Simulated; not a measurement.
# The substitutional impurity C_Mg in MgF2 (P4_2/mnm) at charge +2, part 2 of 2

How does the lattice of MgF2 (P4_2/mnm) respond to C_Mg at charge +2, and which states lie at the filling edge? The model is a cell of 72 host atoms with 1 Mg taken out and 1 C put in.

Plane-wave PAW DFT, PBEsol; relaxation and single points of a defect supercell at fixed charge in a uniform background.

So far: The structure; Relaxing the atoms, PBEsol.

## Step 2: Relaxing the atoms, PBEsol (continued)

Level of this step: plane-wave PAW DFT, PBEsol; relaxation of all atoms of a defect supercell at fixed charge in a uniform background; PAW set soft_1.

Step by step:

```
step  energy less that of the first step (eV)  largest force component (eV/Å)
   1                                   0.0000                          1.3590
   2                                  -1.2104                          1.5288
   3                                  -3.6834                          2.2147
   4                                  -5.8856                          1.0222
   5                                  -6.1771                          0.2566
   6                                  -6.2142                          0.1348
   7                                  -6.2263                          0.4579
   8                                  -6.2441                          0.3551
   9                                  -6.3116                          0.6986
  10                                  -6.3932                          0.9288
  11                                  -6.5331                          0.8495
  12                                  -7.2714                          1.4667
  13                                  -7.7656                          1.6467
  14                                  -8.2061                          1.2974
  15                                  -8.3212                          0.2231
  16                                  -8.3360                          0.0552
  17                                  -8.3384                          0.0590
  18                                  -8.3387                          0.0182
```

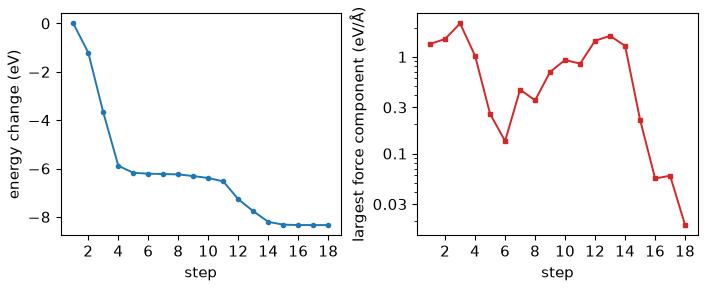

Energy and largest force along the relaxation.

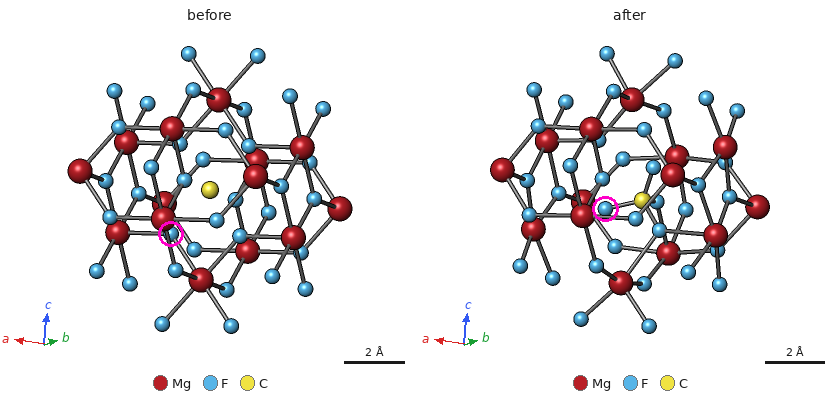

Before and after: the atoms that start within 5 Å of the centre. F48, which moves most, is ringed if it is among them.

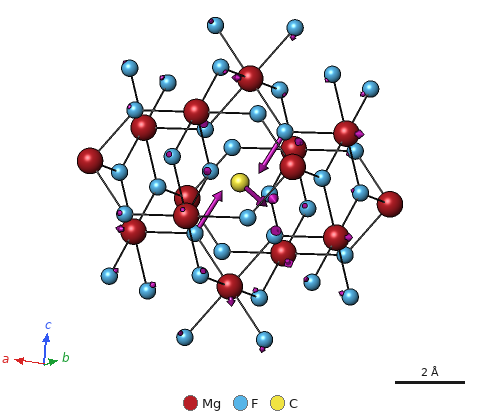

Displacements in the relaxation from the typed sites near the centre, exaggerated, the mean shift taken out; the longest in the cell stands for 0.93 Å.

The atoms that moved most (Å, from the sites as typed, ahead of the random displacement, the mean shift of all atoms taken out):

```
atom      dx      dy      dz  length
 F48  -0.330   0.330   0.807   0.932
 F34   0.327  -0.276  -0.782   0.892
 C68  -0.560  -0.098  -0.325   0.655
 F15  -0.009   0.288  -0.149   0.324
 F28  -0.100  -0.243   0.161   0.308
 Mg7  -0.152  -0.152  -0.124   0.249
 F54  -0.018  -0.183   0.134   0.227
Mg13  -0.114  -0.130   0.144   0.225
```

The largest force component ends at 0.0182 eV/Å, within the tolerance of 0.02 eV/Å. The energy fell by 8.34 eV, counted from the randomly displaced start.

Neighbours of C68 at the end:

```
atom  distance (Å)
 F34         1.301
 F48         1.303
 F15         1.345
 F28         1.374
 F54         2.659
 F71         2.664
Mg62         2.996
 F35         3.020
  F9         3.053
```

Among the atoms that came to bonding distance: F15–C68 1.35 Å (from 1.99); F28–C68 1.37 Å (from 2.00); F34–C68 1.30 Å (from 2.00).

## Step 3: Levels and charges at this geometry

The relaxed structure is kept and the sampling changed to a 2×2×2 shifted mesh. This run also reports how far each state near the gap is spread.

The sampling is now a 2×2×2 shifted mesh.

qp2.point/input.yaml

```yaml
crystal:
  checkpoint: "../qp2.relax_smeared.run"
  host: checkpoint
total_charge: 2
basis:
  ecutwfc: 420
  xc_grid: 2
hamiltonian:
  xc: pbesol
  pseudopotentials: { kind: paw, paw: { folder: soft_1 }, xc_functional: pbe }
kpoints:
  mp_grid: { grid: [2, 2, 2], shift: [0.5, 0.5, 0.5] }
scf:
  occupations: { method: fermi_dirac, width: 0.01 }
  max_iter: 100
output:
  forces: true
  eigenvalues: true
  charged_corrections:
    epsilon: [2.03, 2.03, 2.06]
    static_epsilon: [5.73, 5.73, 4.84]
    defect_position: [0.5, 0.5, 0.666667]
  eigenstates: { localisation: true }
  populations: true
  band_densities: [{ bands: [v1, v1] }, { bands: [c1, c1] }]
  write_density: true
  write_potential: true
  volumetric_format: npy
  elf: true
checkpoint:
  read: "../qp2.relax_smeared.run"
  write: "../qp2.point.run"
  compress: false
  write_wavefunctions: false
  write_every: 100000
```

On the command line:

```bash
$ dft run input.yaml --threads 4 --pin off --max-ram 15073MiB --backend cpu --events-out ev --progress --plain --runs-dir out
```

Numbers of over 12 decimals in the logs are rounded to 6 here.

The log of the run:

```text
[...]
crystal.checkpoint: the structure is that of <dir>, a `relax` run, at its step 18: its result, under pbesol at a charge of 2 e; 72 atoms read, 0 with a starting moment; crystal.structure_sha256 for this input is
[...]
Crystal: 72 atoms, lattice volume = 791.292 Å³
Basis set: ecut = 420 eV, 15483 PW (Γ), exchange–correlation on 128×128×128 points (8 copies of the dense FFT grid, shifted against one another)
Bands: 356, of which v1, the nominal top of the filled ones, is band 284 counted from 1 (283 counted from 0)
Symmetry: 1 space group operations
[...]
k-points: 4 of 8 (time reversal used)
[...]
Stability of the state it starts from, as read at its close in the unpolarized treatment: not read negative (Ritz values of 1 − χ₀K, real part plus size of imaginary part, from 1.1 to 1.3, by its mixing steps under no symmetry)
[...]
iter 1 solved again at ethr=4.19e-8 eV; its pass at ethr=3.10e-3 eV (dr2=2.38e-4 eV) is discarded
[...]
SCF iter   3: F=-82764.779204 eV  HF=-82764.779204 eV  |F-HF|=5.12e-9  |Δ(HF+E_count)|=   4.93e-7  Δρ=2.45e-6  dr2=2.08e-8  ethr=1.76e-11  ⟨swp⟩=11.0  Hψ=9455  notcnv=0
SCF 1 converged in 3 iterations: F = -82764.779204 eV  dr2 = 2.08e-8
[...]
SCF converged after 3 iterations
Free energy (F): -82764.779204 eV
[...]
Internal energy: -82764.779204 eV  (E = F + TS)
E sigma→0 (E₀):  -82764.779204 eV
Fermi energy:    5.980151 eV
[...]
--- Forces (eV/Å), atoms counted from 1 ---
  atom   1  Mg     0.00189920    -0.00064970     0.00329883
  atom   2  Mg    -0.00025622    -0.00110663     0.00058981
  [... 12 atoms left out ...]
  atom  15  F      0.00046710    -0.00093348    -0.00278715
  [... 12 atoms left out ...]
  atom  28  F     -0.00170728     0.00378554    -0.00576171
  [... 5 atoms left out ...]
  atom  34  F     -0.00272259     0.00103854    -0.00314752
  atom  35  F      0.00117260     0.00050678    -0.00108320
  [... 12 atoms left out ...]
  atom  48  F      0.00045188     0.00387551    -0.00375680
  [... 5 atoms left out ...]
  atom  54  F      0.00059918    -0.00128282     0.00006472
  [... 1 atom left out ...]
  atom  56  Mg     0.00104356     0.00108105    -0.00220019
  [... 5 atoms left out ...]
  atom  62  Mg     0.00082332    -0.00064742    -0.00453371
  [... 5 atoms left out ...]
  atom  68  C     -0.00179224    -0.00526576     0.01877879
  [... 2 atoms left out ...]
  atom  71  F      0.00188482    -0.00186975    -0.00147064
  [... 1 atom left out ...]
  max |Σ_I F_I| component: 3.24e-5 eV/Å
[...]
F Makov-Payne    = n/a  (the rows are of the electrons' constant alone; dft place-levels tells what screens the charge)
[...]
--- Band table (eV) ---
[...]
[... further k-points left out ...]
--- Löwdin populations: 72 sites ---
  site symbol       q [e]
     0     Mg      8.3416
     1     Mg      8.3387
  [... 12 atoms left out ...]
    14      F      7.2224
  [... 12 atoms left out ...]
    27      F      7.2523
  [... 5 atoms left out ...]
    33      F      7.1468
    34      F      7.7741
  [... 12 atoms left out ...]
    47      F      7.1456
  [... 5 atoms left out ...]
    53      F      7.7905
  [... 1 atom left out ...]
    55     Mg      8.3305
  [... 5 atoms left out ...]
    61     Mg      8.3278
  [... 5 atoms left out ...]
    67      C      2.8645
  [... 2 atoms left out ...]
    70      F      7.7909
  [... 1 atom left out ...]
  spilling = 0.004498 (of n_electrons = 568.000000)
--- Band densities, each state counted as filled ---
  window                                       electrons  max residual (eV)  cut levels
  bands: [v1, v1]                               2.000000             2.4e-9           0
  bands: [c1, c1]                               2.000000             3.0e-4           0
```

It took 85 s on 4 threads of Arm Neoverse V1, shared host; peak memory 4.8 GiB; 5.6 min of CPU time.

The column dr2 measures how far the density is from self-consistency, as an energy; F and HF (Harris–Foulkes) agree once it is small.

Under PBEsol at a 2×2×2 shifted mesh the largest force component on this structure is 0.02 eV/Å.

From eigenstates.tsv, first k-point; energies on the run's zero. The participation number counts the atoms that a state is spread over, of 72; bands count from 0.

```
spin  band  energy (eV)  occupation  participation  largest share on  share
both   278        2.049        2.00           12.1               F71   0.16
both   279        2.137        2.00           16.7               F69   0.12
both   280        2.233        2.00            4.7               F54   0.41
both   281        2.399        2.00            4.4               F54   0.37
both   282        2.486        2.00            3.2               F71   0.50
both   283        2.735        2.00            1.7               F71   0.76
both   284        9.222        0.00           44.0              Mg62   0.06
both   285       10.237        0.00           27.0               F48   0.09
both   286       10.414        0.00           21.6               C68   0.15
both   287       10.458        0.00           26.7               C68   0.13
both   288       10.888        0.00           28.4               C68   0.13
```

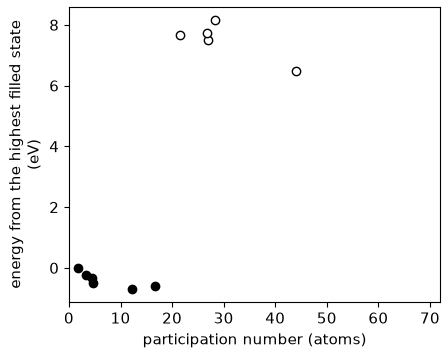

States next to the filling edge at the first k-point: energy against spread. Filled marks are occupied, open marks empty.

Under PBEsol at the first k-point of a 2×2×2 shifted mesh, the highest filled state is spread over 2 of 72 atoms, and the lowest empty one, 6.49 eV above it, is spread over 44 of 72 atoms.

Valence electrons by atom (Löwdin), nearest atoms first, with the excess over far atoms of the same element, which can also hold differences between inequivalent host sites (the log counts sites from 0):

```
atom  distance from the centre (Å)  electrons  excess
 C68                          0.65      2.864       -
 F48                          1.10      7.146  -0.627
 F34                          1.14      7.147  -0.626
 F15                          1.81      7.222  -0.551
 F28                          1.83      7.252  -0.521
 F71                          2.16      7.791   0.018
 F54                          2.19      7.790   0.017
Mg56                          3.08      8.331  -0.009
```

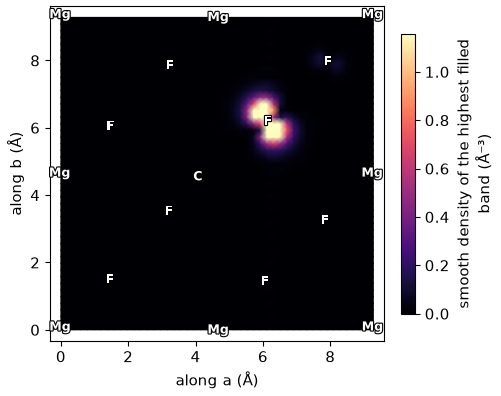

Smooth density of the highest filled band in the ab plane at fractional z = 0.667, through the centre, with atoms of Mg and F and C within 0.45 Å of it.

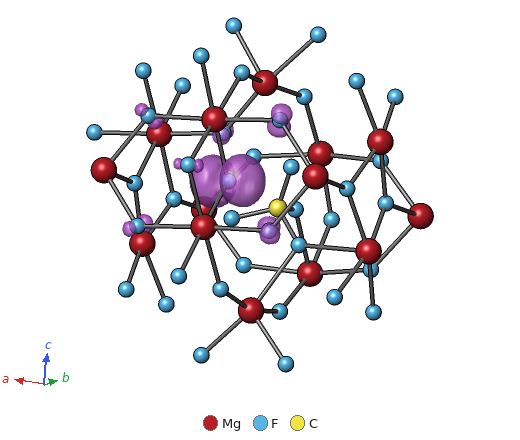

Surface of smooth density of the highest filled band = 0.088 Å⁻³, which holds about 70 % of the integral of its size. Atoms within 5.5 Å of the centre are drawn.

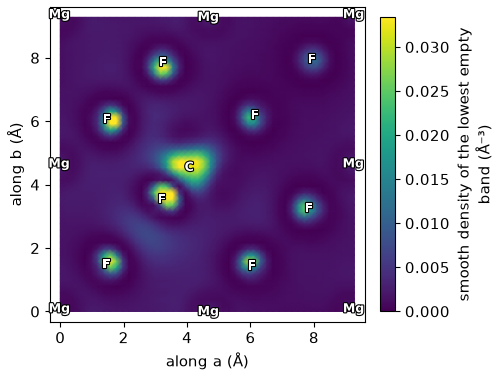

Smooth density of the lowest empty band in the ab plane at fractional z = 0.667, through the centre, with atoms of Mg and F and C within 0.45 Å of it.

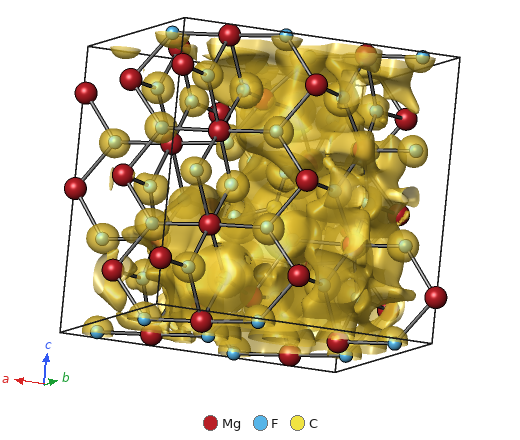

Surface of smooth density of the lowest empty band = 0.0021 Å⁻³, which holds about 70 % of the integral of its size.

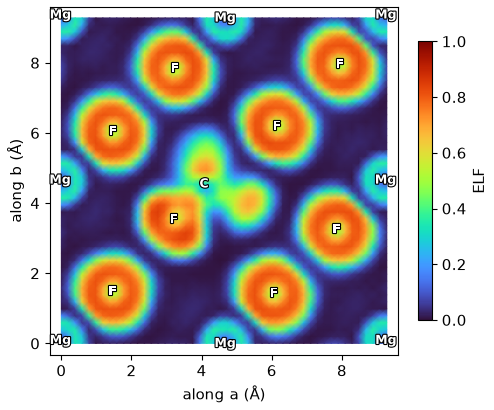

ELF in the ab plane at fractional z = 0.667, through the centre, with atoms of Mg and F and C within 0.45 Å of it. It is the smooth field of the valence electrons, not physical close to the nuclei.

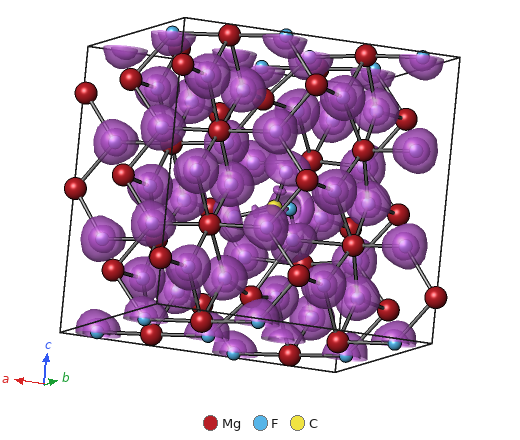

Surface of ELF = 0.78.

From the caveats of place-levels on the PBEsol run of this state at a 2×2×2 shifted mesh, each cut to its opening words:

- charge +2: it parts from the run at its places by a charge that spreads by about 3.1 Å along one vector (1.6 Å or more is wide), by its potential at epsilon [2.03, 2.03, [...]
- charge +2: its alignment with the host at atomic sites is doubtful: the mean over the far sites moves by +0.1396 eV from their farther parts to their nearer, more than [...]
- charge +2: the far atoms show a dipole or second moment of the defect's charge, for which the correction takes or leaves out 0.158 eV: further moments aren't read, and [...]
- charge +2: its displacements don't fall off away from the defect: farther atoms stand 0.063 Å off the host's places

## Step 4: Outcome

| Quantity | Value |
| --- | --- |
| charge | +2 |
| total moment | none, the run has no spin polarisation |
| energy gained in the first finished relaxation of this state as set up | 8.34 eV, from the randomly displaced start |
| largest displacement from the ideal sites | 0.93 Å |
| neighbours of C68 | F 1.30, F 1.30, F 1.35, F 1.37, F 2.66, F 2.66 Å |
| move of C68 off its site | 0.65 Å |
| highest filled state at the first k-point | spread over 2 of 72 atoms |
| lowest empty state at the first k-point | 6.49 eV above it, spread over 44 of 72 atoms |

**Reading.** At charge +2 the cell relaxes by 8.34 eV from its start (a figure that depends in part on that start) in its first finished relaxation; after the last one (PBEsol) atoms stand up to 0.93 Å from the ideal sites; at the first k-point the highest filled state is spread over 2 of 72 atoms and the lowest empty one lies 6.49 eV above it. place-levels (PBEsol) holds charge +2 at 0 μB (lowest) and 2 μB (3.67 eV over the lowest), and puts (+2/+1) at 2.79 eV above the valence top, with a gap of 6.89 eV. The energy fell by 8.339 eV from the randomly displaced start; against the sites as typed, F48 ends farthest off, by 0.93 Å, once the mean shift is taken out. C68 ends 0.65 Å from where it was put, so the defect's name tells the start alone. Against a neutral run at the same places, place-levels reads the difference in charge as wide (3.11 Å where it is widest against the cell, wide from 1.59 Å); the carrier so read can be that of either run. Fixed occupations did not converge here, and a width of 0.01 eV did. Keep in mind: PBEsol makes the gap too small and tends to spread out bound carriers.

[Logs are printed without paths, hosts, clocks, repeated set-up lines and the standing remarks that a program may print on its own settings, such as how far it seeks lower states.]

[Hosts, paths, dates, database ids (printed as entryN), source tags and the programs' standing remarks are cut or masked in the printed files.]

[A defect's name tells the site on which it was built; relaxed atoms can leave that site.]

[For some hosts the program warned that the k-mesh of the response run may be too coarse for force constants and the static dielectric constant; such warnings are not shown here.]
